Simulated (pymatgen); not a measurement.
# AgCl seen with X-rays and with neutrons

AgCl, monoclinic, space group P2₁/m (No. 11); a = 3.927 Å, b = 4.003 Å, c = 5.599 Å and β = 95.6° (computed by DFT). Both patterns were computed from this one structure by kinematic theory, for Cu Kα radiation (1.5418 Å) and neutrons of 2.52 Å (nuclear scattering alone). The axis d doesn’t depend on the wavelength, so lines of the same planes stand at the same place.

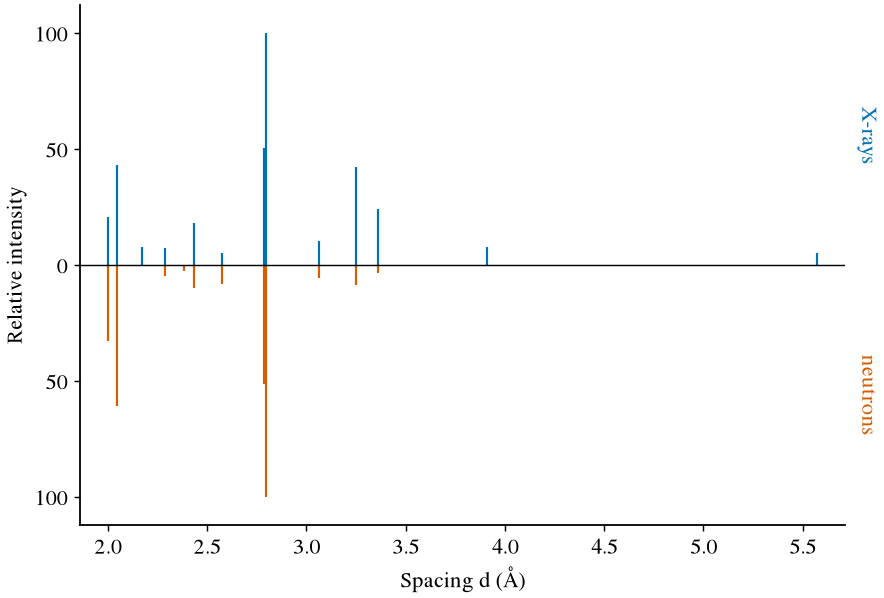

(110), at d = 2.796 Å, is the strongest line with both in the range shown. (011) goes from 42 % with X-rays to 9 % with neutrons. X-rays scatter from electrons, so Ag with 47 of them outweighs Cl with 17, and the atoms' scattering falls off towards small d. Neutrons scatter from nuclei, without such a fall-off, and with scattering lengths that have nothing to do with the number of electrons: 5.9 fm for Ag and 9.6 fm for Cl. Both patterns are scaled to their strongest line in the range shown; lines under about 2 % are missing. AgCl normally takes another structure (Fm3̄m).

Wall times of the underlying runs (pymatgen, AgCl), all on 1 thread of Arm Neoverse V2, shared host:

| run | wall time |
| --- | --- |
| X-ray powder pattern | 1.2 s |
| neutron powder pattern | 1.2 s |
